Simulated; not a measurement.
Consider EuAgSn, space group C2/m.

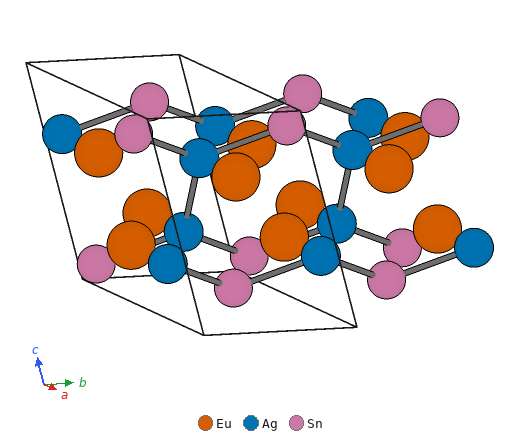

The structure (europium orange, silver blue, tin pink). 1×2×1 conventional cells are drawn. Some periodic images of atoms are drawn too.

It takes space group C2/m (No. 12, monoclinic). Conventional cell: a = 11.314 Å, b = 4.831 Å, c = 7.806 Å, α = 90.00°, β = 132.45°, γ = 90.00°. Eu has 6 Ag at 3.30 to 3.57 Å and 6 Sn at 3.38 to 3.56 Å nearest. Nearest to Ag lie 3 Sn at 2.81 to 3.11 Å and 1 Ag at 2.85 Å and 6 Eu at 3.30 to 3.57 Å. Sn has 3 Ag at 2.81 to 3.11 Å and 1 Sn at 2.86 Å and 6 Eu at 3.38 to 3.56 Å nearest. Farther neighbours are not listed.

```xyz
6
Lattice="5.6569 -2.4157 0.0000 5.6569 2.4157 0.0000 -5.2685 0.0000 5.7605" Properties=species:S:1:pos:R:3 pbc="T T T"
Eu    1.5074    0.0000    4.0502
Eu    4.5378    0.0000    1.7103
Ag    7.9515    0.0000    1.6560
Ag   -1.9062    0.0000    4.1045
Sn    1.2752    0.0000    0.6509
Sn    4.7701    0.0000    5.1096
```

Level of theory: LDA with U = 6 eV on Eu f; plane-wave spin-polarised DFT, collinear, default PAW files, self-consistent single point. Settings: cutoff 420 eV, 12×12×8 k-mesh, Fermi-Dirac occupations, smearing width 0.15 eV, initial order ferro ++, supercell matrix ([1, 0, 0], [0, 1, 0], [0, 0, 1]), start orbitals atoms, PAW set soft 2, starting moments 7 7 0 0 0 0 μB. The run is spin-polarised. Functional: LDA with U = 6 eV on Eu f. This is not the lowest state: the start «antiferro q=(0,0,1/2) +−+−» had converged 0.73 meV an atom lower before its run was cut in a later stage, so the results are those of an excited state. The cell is a computed entry of a database, at its computed volume; whether it is the phase that this substance takes at low temperature was not checked, so the results belong to this structure alone. The 4f shell is half filled, so it carries no orbital moment to first order.

Question: Predict the site moment.

By Hund's rule a half-filled 4f shell holds seven parallel spins, so Eu carries about 7 μB. The site moments add up to 13.86 μB, near the cell's 14.24 μB; the rest lies between the atoms. Symmetry leaves 3 kinds of site among the 6 atoms, and equivalent atoms carry values of equal size. Of the site moment by atom, the largest in size is 6.94 μB, on Eu1.

Site moment by atom:

```
atom  site moment (μB)
 Eu1              6.94
 Eu2              6.94
 Ag3              0.00
 Ag4              0.00
 Sn5             -0.01
 Sn6             -0.01
```

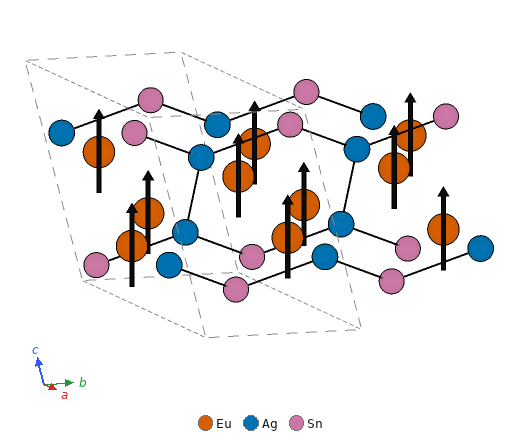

Site moment as arrows, the longest 6.94 μB. Up and down stand for the sign. Arrows give size and sign along the axis of quantisation, drawn up and down the page. 1×2×1 conventional cells are drawn.

Run time: 7.6 min on 4 threads of Arm Neoverse V1, shared host (SCF, LDA+U, spin-polarised, EuAgSn, 6 atoms, k-mesh 12×12×8, cutoff 420 eV).

[Logs and program files are shortened in this print: banners, set-up blocks, solver, clock and traceback lines can be left out without a mark of their own.]

[Logs are printed without paths, hosts, clocks, repeated set-up lines and the standing remarks that a program may print on its own settings, such as how far it seeks lower states.]

[Hosts, paths, dates, database ids (printed as entryN), source tags and the programs' standing remarks are cut or masked in the printed files.]

[Where a cell is said to come from a database of computed structures, the database is the Materials Project.]
